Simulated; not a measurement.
# LiBSiH$_{5}$O (charge +1): single-point calculation

The run: single-point calculation of LiBSiH$_{5}$O, charge +1. Method and program: RKS PBE0-D4/def2-TZVPP.

The geometry comes from this level: PBE0-D4/def2-TZVP.

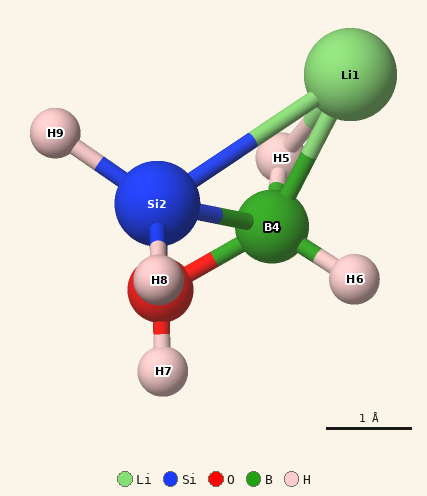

*The input geometry (ball-and-stick view, seen at a tilt; atoms are numbered from 1 in the order of the input). Sticks mark near contacts.*

Input file:
```yaml
crystal:
  periodic: [false, false, false]
  atoms:
    - {symbol: Li, position_ang: [0.030924, -1.650701, -1.679790]}
    - {symbol: Si, position_ang: [-0.234903, 1.006686, -0.560481]}
    - {symbol: O, position_ang: [-0.299962, 0.355829, 1.110024]}
    - {symbol: B, position_ang: [0.180983, -0.785601, 0.227681]}
    - {symbol: H, position_ang: [-0.623564, -1.687614, 0.131877]}
    - {symbol: H, position_ang: [1.341146, -1.077125, 0.296500]}
    - {symbol: H, position_ang: [0.286473, 0.661075, 1.814802]}
    - {symbol: H, position_ang: [0.827998, 2.028921, -0.595808]}
    - {symbol: H, position_ang: [-1.586963, 1.519168, -0.854939]}
basis:
  gaussian: {orbitals: def2-TZVPP}
total_charge: 1
hamiltonian: {xc: pbe0, dispersion: d4}
output: {orbitals: {seedname: orbitals}}
```

Hardware: 2 threads of Arm Neoverse V2, 23 GiB of memory available, shared host.

Run as:
```bash
dft run in.yaml --threads 2 --pin off --events-out ev --progress --plain --max-ram 4352MiB
```

Output:
```
Functional definition: PBE0
  name "PBE0"
  cite "Adamo & Barone, J. Chem. Phys. 110, 6158 (1999) doi:10.1063/1.478522"
  cite "Perdew, Burke & Ernzerhof, Phys. Rev. Lett. 77, 3865 (1996) doi:10.1103/PhysRevLett.77.3865"
  parent pbe
  parameter a = 0.25
  parameter kappa = 0.804
  parameter beta = 0.06672455060314922
  exchange = (1 - a)*pbe_x(kappa = kappa, mu = beta*pi^2/3) + a*exact_x
  correlation = pbe_c(beta = beta)
1051 factors; their error is unknown
mean field evaluation 1: about -10861.2824 eV, gradient 8.6e1 eV
mean field evaluation 2: about -10809.5803 eV, gradient 1.7e2 eV
mean field evaluation 4: about -10875.5538 eV, gradient 1.2e1 eV
mean field evaluation 8: about -10875.8568 eV, gradient 1.3e-1 eV
mean field evaluation 16: about -10875.8759 eV, gradient 4.7e-5 eV
mean field -10875.87588175 eV, -399.6810667209 hartree, gradient 4.7e-5 eV, S^2 0.000000; 0 other end points of the search recorded, 0 dependent functions left out
reference -10875.87592298 eV, -399.6810682361 hartree; 17, 17 occupied and 176, 176 virtual orbitals, 1051 factors
Total energy: -10875.98858039 eV, -399.6852083193 hartree
```

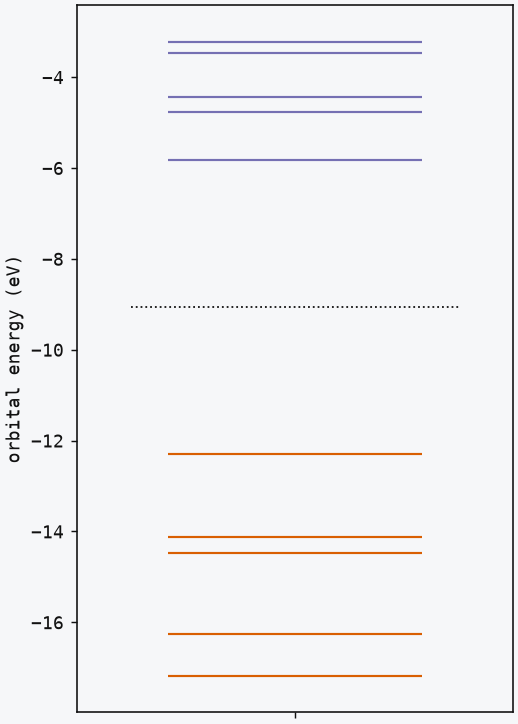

*Orbital energies near the frontier; the dotted line parts filled from empty levels, and levels within 0.02 eV of each other stand side by side.*

Highest filled −12.30 eV, lowest empty −5.82 eV, 6.48 eV apart.

Results in brief:

| quantity | value |
| --- | --- |
| outcome | converged |
| total energy | −10875.9886 eV |
| mean-field energy | −10875.8759 eV |
| dispersion energy | −0.1127 eV |
| SCF solution under orbital rotations | stable |
| HOMO | −12.30 eV |
| LUMO | −5.82 eV |
| wall time | 2.5 s (CPU time 4.8 s) |
| peak memory | 0.34 GiB |
